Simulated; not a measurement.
Single-point calculation, with input and output: TiFe

System: TiFe (Pm-3m, 2 atoms in the cell).
Method: DFT PBE, scalar-relativistic, plane waves, PAW, spin-polarised.

The structure derives from an entry of the Crystallography Open Database. Figures and captions count atoms from 1; the log counts them from 0 in places.

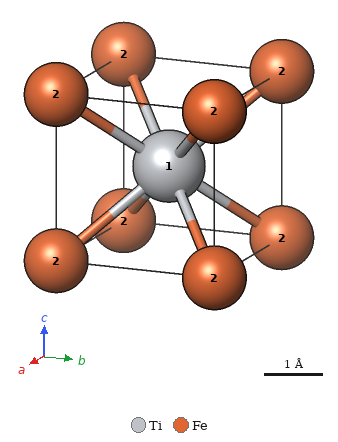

The structure as given in the input (ball-and-stick view of the cell of the calculation, seen slightly off an axis; atoms are numbered from 1 in the order of the input). Near neighbours in the crystal (not all of them lie inside the picture): Ti has 8 Fe at 2.58 Å; Fe has 8 Ti at 2.58 Å.

Summary:

```tsv
quantity	value
outcome	converged
space group (tolerance 0.01 Å)	Pm-3m (221)
electrons treated	28
free energy	−6981.0026 eV
Fermi energy	16.982 eV
gap on the k-point mesh	none (metallic)
net moment of the cell	0.00 μB
integrated absolute moment	0.00 μB
pressure	−4.05 GPa
largest force (length of the vector)	under 0.001 eV/Å
hardware	8 threads of Intel Xeon @ 2.50GHz (Skylake/Cascade Lake), 189 GiB of memory available, shared host
wall time	4.8 s (CPU time 21 s)
peak memory	0.46 GiB
```

Notes:

Warnings of the run: some starting moments were not kept.

The input:
```yaml
crystal:
  lattice:
    - [2.9760011225, 0.0, 0.0]
    - [0.0, 2.9760011225, 0.0]
    - [0.0, 0.0, 2.9760011225]
  atoms:
    - { symbol: Ti, position: [0.5, 0.5, 0.5] }
    - { symbol: Fe, position: [0.0, 0.0, 0.0], spin: 2.5 }
basis:
  ecutwfc: 420
  ecutrho_ratio: 4
kpoints:
  mp_grid: { grid: [12, 12, 12] }
hamiltonian:
  xc: pbe
scf:
  occupations: { method: gaussian, width: 0.05 }
output:
  forces: true
  stress: true
  eigenvalues: true
  populations: true
magnetization:
  spin_polarized: true
```

Launched with:
```bash
dft run input.yaml --threads 8 --pin off --max-ram 15360MiB --backend cpu --events-out ev --progress --plain --runs-dir out
```

Output:
```
Engine: dft, x86_64-unknown-linux-gnu
Pseudopotentials: kind: paw
Pseudopotential: Ti, paw, valence charge 12, recommended cutoff 420 eV (normal), Ti.paw
Pseudopotential: Fe, paw, valence charge 16, recommended cutoff 420 eV (normal), Fe.paw
Functional definition: PBE
  parameter kappa = 0.804
  parameter beta = 0.06672455060314922
  exchange = pbe_x(kappa = kappa, mu = beta*pi^2/3)
  correlation = pbe_c(beta = beta)
Crystal: 2 atoms, lattice volume = 26.357 Å³
Basis set: ecut = 420 eV, 485 PW (Γ), exchange–correlation on 40×40×40 points (8 copies of the dense FFT grid, shifted against one another)
Bands: 20, of which v1, the nominal top of the filled ones, is band 14 counted from 1 (13 counted from 0)
Symmetry: 48 space group operations
Space group: Pm-3m (ITA 221), of the structure as read, at distance tolerance 3.0e-5 Å
Magnetic group: BNS 221.92 (UNI 1594), of the structure as read, at distance tolerance 3.0e-5 Å
k-points: 84 of 1728
Non-local potential: Ti, projectors of the file, l = 0: 3, l = 1: 2, l = 2: 3, l = 3: 1
Non-local potential: Fe, projectors of the file, l = 0: 3, l = 1: 2, l = 2: 3, l = 3: 1
PAW form: soft (Blöchl's): semilocal exchange-correlation on the pseudo side does not see the compensation charge
PAW one-centre angular grid: Ti, 590 points (default); XC on 64 Gauss nodes
PAW one-centre angular grid: Fe, 590 points (default); XC on 64 Gauss nodes
Initial density: superposition of atomic densities (chi_scale 0.1, normalization cell)
Starting moments: Σ|m| = 2.5 μB on 1 of 2 sites
Initial wavefunctions: pseudopotential atomic-orbital guess
Functional: x = pbe(κ = 0.804, μ = 0.2195149727645171), c = pbe(β = 0.06672455060314922)
SCF iter   1: F=—  HF=-6981.933260 eV  |F-HF|=—  |Δ(HF+E_count)|=         —  Δρ=2.15e-1 (↑2.15e-1 ↓1.20e-1)  dr2=2.56e0  dr2_m=6.33e0  M=0.033 μB ∫|m|=0.457 μB  β_m=0.30  ethr=3.10e-3  ⟨swp⟩=3.7  Hψ=12651  notcnv=0
Mixer restart at iter 1: flushing history
preconditioner: auto → none  [metal: Δε(μ)=0.025 eV  Ē_g=5.127 eV  σ=0.050 eV  W_gap=0.27  n_scr=6 (ndim 8)  ℏωp=25.1 eV  f_vac=0.000  D(μ)=0.60/eV (n_scr^D=0)  sad-step TF]
SCF iter   2: F=—  HF=-6980.586208 eV  |F-HF|=—  |Δ(HF+E_count)|=    1.35e0  Δρ=1.21e-1 (↑1.21e-1 ↓1.15e-1)  dr2=7.22e-1  dr2_m=3.14e0  M=0.035 μB ∫|m|=0.447 μB  β_m=0.56  ethr=3.10e-3  ⟨swp⟩=2.2  Hψ=6498  notcnv=0  defer=182
SCF iter   3: F=—  HF=-6983.042471 eV  |F-HF|=—  |Δ(HF+E_count)|=    2.46e0  Δρ=1.60e-1 (↑1.60e-1 ↓1.11e-1)  dr2=1.92e1  dr2_m=1.91e-1  M=0.036 μB ∫|m|=0.402 μB  β_m=0.37  ethr=2.58e-3  ⟨swp⟩=3.6  Hψ=8273  notcnv=0  defer=183  recentre
SCF iter   4: F=—  HF=-6980.867312 eV  |F-HF|=—  |Δ(HF+E_count)|=    2.18e0  Δρ=2.64e-2 (↑1.18e-2 ↓2.64e-2)  dr2=1.55e-1  dr2_m=7.18e-2  M=0.005 μB ∫|m|=0.308 μB  β_m=0.37  ethr=2.58e-3  ⟨swp⟩=3.1  Hψ=8490  notcnv=0  defer=217
SCF iter   5: F=—  HF=-6980.964498 eV  |F-HF|=—  |Δ(HF+E_count)|=   9.72e-2  Δρ=8.66e-3 (↑2.42e-3 ↓8.66e-3)  dr2=2.81e-2  dr2_m=3.23e-3  M=-0.003 μB ∫|m|=0.232 μB  β_m=0.69  ethr=5.54e-4  ⟨swp⟩=2.1  Hψ=5464  notcnv=0  defer=204
SCF iter   6: F=—  HF=-6981.002278 eV  |F-HF|=—  |Δ(HF+E_count)|=   3.78e-2  Δρ=3.12e-3 (↑1.66e-3 ↓3.12e-3)  dr2=3.31e-3  dr2_m=5.25e-4  M=-0.003 μB ∫|m|=0.111 μB  β_m=0.84  ethr=1.00e-4  ⟨swp⟩=2.4  Hψ=5318  notcnv=0  defer=198
SCF iter   7: F=—  HF=-6981.002424 eV  |F-HF|=—  |Δ(HF+E_count)|=   1.46e-4  Δρ=2.51e-3 (↑2.51e-3 ↓1.00e-3)  dr2=5.69e-4  dr2_m=7.07e-4  M=-0.002 μB ∫|m|=0.068 μB  β_m=0.92  ethr=1.18e-5  ⟨swp⟩=2.1  Hψ=4974  notcnv=0  defer=200
SCF iter   8: F=—  HF=-6981.002519 eV  |F-HF|=—  |Δ(HF+E_count)|=   9.58e-5  Δρ=1.55e-3 (↑1.55e-3 ↓1.09e-4)  dr2=7.00e-4  dr2_m=1.46e-4  M=-0.001 μB ∫|m|=0.032 μB  β_m=0.96  ethr=2.03e-6  ⟨swp⟩=2.0  Hψ=4145  notcnv=0  defer=200
SCF iter   9: F=—  HF=-6981.002569 eV  |F-HF|=—  |Δ(HF+E_count)|=   5.01e-5  Δρ=1.37e-4 (↑1.37e-4 ↓1.37e-4)  dr2=2.37e-5  dr2_m=6.69e-8  M=-0.000 μB ∫|m|=0.001 μB  β_m=0.93  ethr=2.03e-6  ⟨swp⟩=1.5  Hψ=3861  notcnv=0  defer=200
SCF iter  10: F=—  HF=-6981.002566 eV  |F-HF|=—  |Δ(HF+E_count)|=   3.86e-6  Δρ=1.47e-4 (↑1.47e-4 ↓9.43e-5)  dr2=1.22e-5  dr2_m=1.95e-7  M=-0.000 μB ∫|m|=0.001 μB  β_m=0.73  ethr=8.46e-8  ⟨swp⟩=2.1  Hψ=5067  notcnv=0  defer=200
SCF iter  11: F=—  HF=-6981.002565 eV  |F-HF|=—  |Δ(HF+E_count)|=   4.59e-7  Δρ=3.11e-5 (↑3.11e-5 ↓9.25e-6)  dr2=4.44e-7  dr2_m=3.65e-8  M=-0.000 μB ∫|m|=0.001 μB  β_m=0.86  ethr=4.37e-8  ⟨swp⟩=2.0  Hψ=4118  notcnv=0  defer=200
SCF iter  12: F=—  HF=-6981.002565 eV  |F-HF|=—  |Δ(HF+E_count)|=   1.76e-7  Δρ=1.21e-5 (↑1.21e-5 ↓4.38e-6)  dr2=7.27e-8  dr2_m=4.33e-9  M=-0.000 μB ∫|m|=0.000 μB  β_m=0.89  ethr=1.58e-9  ⟨swp⟩=1.6  Hψ=3883  notcnv=0  defer=200
SCF iter  13: F=—  HF=-6981.002565 eV  |F-HF|=—  |Δ(HF+E_count)|=   1.04e-8  Δρ=9.28e-7 (↑4.08e-7 ↓9.28e-7)  dr2=5.22e-10  dr2_m=2.68e-11  M=-0.000 μB ∫|m|=0.000 μB  β_m=0.94  ethr=2.60e-10  ⟨swp⟩=2.0  Hψ=4119  notcnv=0  defer=200
SCF iter  14: F=-6981.002565 eV  HF=-6981.002565 eV  |F-HF|=6.29e-10  |Δ(HF+E_count)|=  1.22e-10  Δρ=8.39e-7 (↑8.39e-7 ↓7.20e-7)  dr2=6.63e-10  dr2_m=1.36e-12  M=0.000 μB ∫|m|=0.000 μB  ethr=1.86e-12  ⟨swp⟩=5.7  Hψ=10668  notcnv=0
SCF 1 converged in 14 iterations: F = -6981.002565 eV  dr2 = 6.63e-10
  greatest PAW one-centre occupation: 1.000 electrons in one spin orbital (limit 2), on the Fe atom at site 1 (counted from 0), in its partial waves of l = 0
```

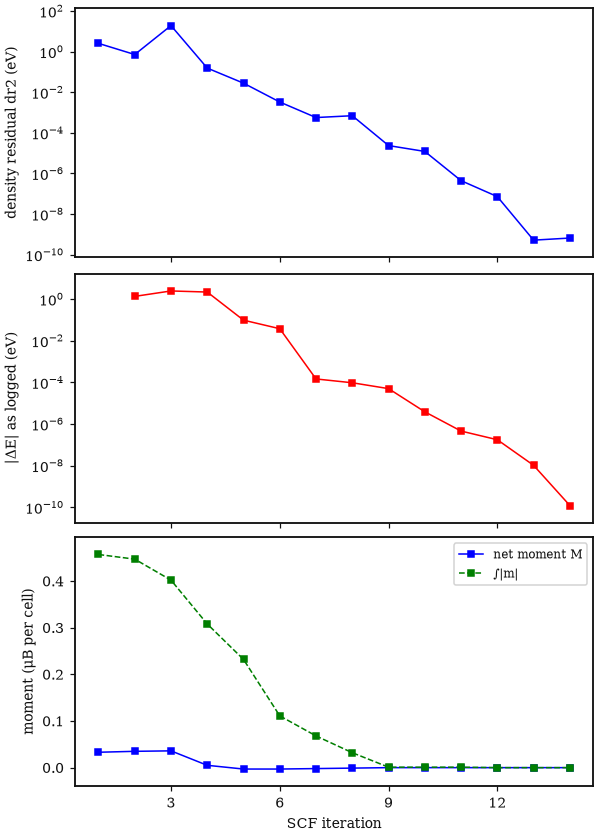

Convergence of the self-consistent field: density residual dr2, size of the energy change and magnetic moment against the SCF iteration. The residual comes down, with one marked jump up, by a factor of about 25, at step 3. The net moment stays at 0.0 μB per cell, and ∫|m| falls to zero.

```
WARN: the starting moments were not kept: the SCF closed with an absolute magnetisation of 5.1e-6 μB, where they sum to 2.5 μB in size (1 site). That is at most 0.1 of that sum. Measured as dr2_m measures the in/out step, that magnetisation stands 1.3e-11 eV from none, at or under the dr2_threshold of 1.0e-7 eV: it is no larger than a step whose dr2_m would equal this threshold. The system may hold no moment; this SCF shows only that its start led to no more than that. To try another start: raise the starting moments (crystal.atoms[].spin, magnetization.per_species, magnetization.initial_magnetization, or on a non-collinear deck that types none of these the spinor_matrix: blocks that start its atoms; where the total moment is fixed, keep their sum and leave initial_magnetization as it is; typed ones take the place of any that the run laid by itself, positive ones on a crystal's lanthanoids without a Hubbard term where scf.initial_density.shell_occupations: [] is typed) or, if the notice of its spin-set hold's release reads "site moments contracting" or "site moments show no strong build", lengthen the hold (scf.mixing.spin_hold: { on: { confirm: 4 } }). Each may lead to a state that holds a moment. A second SCF, from the converged charge density, with the starting moments and any scf.initial_density.shell_occupations laid on it anew, would have followed, and was not run: the deck does not ask for one (magnetization.retry_lost_moments is false, the default). To let it run, set magnetization.retry_lost_moments: true and run the deck again, where that key's refused combinations let it; where memory then withholds it, that run's warning says so.
SCF converged after 14 iterations
Magnetization: 0.0000 μB (14.0000 up, 14.0000 down)
Absolute magnetization: 0.0000 μB (∫|ρ↑−ρ↓|, with the PAW one-centre terms)
Spin contamination: 0.0000 ħ² per cell (⟨S²⟩ above its minimum at these occupations)
Per-site moments (μB) at R_I (Å): [(1.8966362512578968e-6, 1.0631331866826021), (-2.5112568030256394e-6, 1.0631331866826021)]
Free energy (F): -6981.002565 eV
Harris-Foulkes:  -6981.002565 eV  (|F-HF|=6.29e-10)
Internal energy: -6981.002333 eV  (E = F + TS)
E sigma→0 (E₀):  -6981.002449 eV
Entropy (-TS):   -0.000233 eV (-0.116 meV/atom)
Fermi energy:    16.982297 eV
--- Per-component energies (eV) ---
  E_band       = -354.039755
  E_kinetic    = 628.348616
  E_local      = -2961.252540  (includes V_loc(G=0)·N_el)
  E_nonlocal   = 221.078237
  E_hartree    = 1250.819779
  E_xc         = -217.235701
  E_vxc        = -276.273622  (∫ρ·V_xc dr)
  E_paw        = -2412.052734  (= ΣΔE_a)
  E_vpaw       = -467.579708  (= ΣTr[D̂ρ^β])
  E_aug_tail   = 0.000892  (compensation charges beyond the density's cutoff)
  E_ewald      = -3490.708881
  E_smearing   = -0.000233  (= −TS)
  E_closure    = -0.000000  (closes the sum)
  Σ components = -6981.002565   (vs F -6981.002565, Δ=0.00e0)
--- Forces (eV/Å), atoms counted from 1 ---
  atom   1  Ti     0.00000000    -0.00000000     0.00000000
  atom   2  Fe     0.00000000     0.00000000    -0.00000000
  max |Σ_I F_I| component: 2.77e-29 eV/Å
--- Stress (GPa, compression-positive) ---
       -4.052048       0.000000       0.000000
       -0.000000      -4.052048       0.000000
        0.000000       0.000000      -4.052048
  P = ⅓ Tr σ = -4.0520 GPa (-40.520 kbar)
--- Band table (eV; the first three rows and the last of 168) ---
  k-point 0 ↑: bands = ["-69.8389", "-39.8661", "-35.8950", "-35.8950", "-35.8950", "-15.9726", "-15.9726", "-15.9726", "9.6135", "13.3995", "13.3995", "16.0365", "16.0365", "16.0365", "18.2804", "18.2804", "20.1226", "20.1226", "20.1226", "26.4460"]
  k-point 1 ↑: bands = ["-69.8387", "-39.8644", "-35.8969", "-35.8947", "-35.8947", "-15.9943", "-15.9713", "-15.9713", "9.7542", "13.4664", "13.4692", "16.0260", "16.0260", "16.0668", "18.1969", "18.3116", "19.9210", "19.9210", "20.0842", "25.8034"]
  k-point 2 ↑: bands = ["-69.8382", "-39.8599", "-35.9022", "-35.8940", "-35.8940", "-16.0531", "-15.9676", "-15.9676", "10.1652", "13.6536", "13.6628", "16.0008", "16.0008", "16.1527", "17.9539", "18.3854", "19.4345", "19.4345", "19.9759", "24.4129"]
  k-point 83 ↓: bands = ["-69.8304", "-39.7710", "-35.9267", "-35.9267", "-35.9267", "-16.2110", "-16.2110", "-16.2110", "14.9235", "14.9235", "14.9235", "15.1614", "15.1614", "15.1614", "17.1214", "17.1214", "20.4368", "20.4368", "25.1882", "25.9811"]
--- Löwdin populations: 2 sites ---
  site symbol       q [e]    m [muB]
     0     Ti     11.7232     0.0000
     1     Fe     15.9487    -0.0000
  spilling = 0.011719 (of n_electrons = 28.000000)
```

File populations.tsv:
```
# site	symbol	l	j	q_up	q_dn
# orbitals = lowdin
# n_electrons = 28.000000
# spilling = 0.011719
0	Ti	0_3S	-	0.961176	0.961176
0	Ti	0_4S	-	0.459566	0.459566
0	Ti	1_3P	-	2.996097	2.996097
0	Ti	2_3D	-	1.444752	1.444749
1	Fe	0_3S	-	0.988904	0.988904
1	Fe	0_4S	-	0.430185	0.430185
1	Fe	1_3P	-	2.995857	2.995857
1	Fe	2_3D	-	3.559394	3.559397
```
